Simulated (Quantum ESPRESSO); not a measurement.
# Band structure of TiO₂

Anatase (TiO₂) (space group I4₁/amd, No. 141), a = 3.784 Å and c = 9.515 Å. The plot shows bands taken from a PBE calculation by Quantum ESPRESSO (a plane-wave cutoff of 1034 eV). Dots are the computed points. Zero is the top of the valence band.

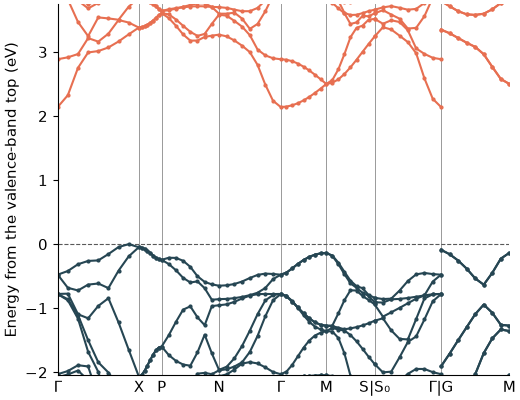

## Read from the plot

1. Where on the path does the valence band peak?
2. Where does the lowest empty state lie?
3. Is the gap on this path direct, and how large is it?

## Answers

1. Between X and Γ (about 13 % of the way from X).
2. At Γ.
3. Indirect, 2.14 eV; the smallest vertical gap is 2.49 eV.

PBE as a rule gives too small a gap, so the measured one is probably larger.

Wall times in the study that this comes from, which may hold more runs than are used here (Quantum ESPRESSO's pw.x, PBE, TiO2, 6 atoms, cutoff 76 Ry), all on 4 MPI ranks of Arm Neoverse V1, shared host:

| run | k-mesh | wall time |
| --- | --- | --- |
| SCF | 8×8×8 | 2.3 min |
| bands at fixed density | – | 24 s |

Each time is that of one step. Some steps read the files of earlier runs, which need not all be listed here.

[This study's Quantum ESPRESSO runs used version 7.5.]
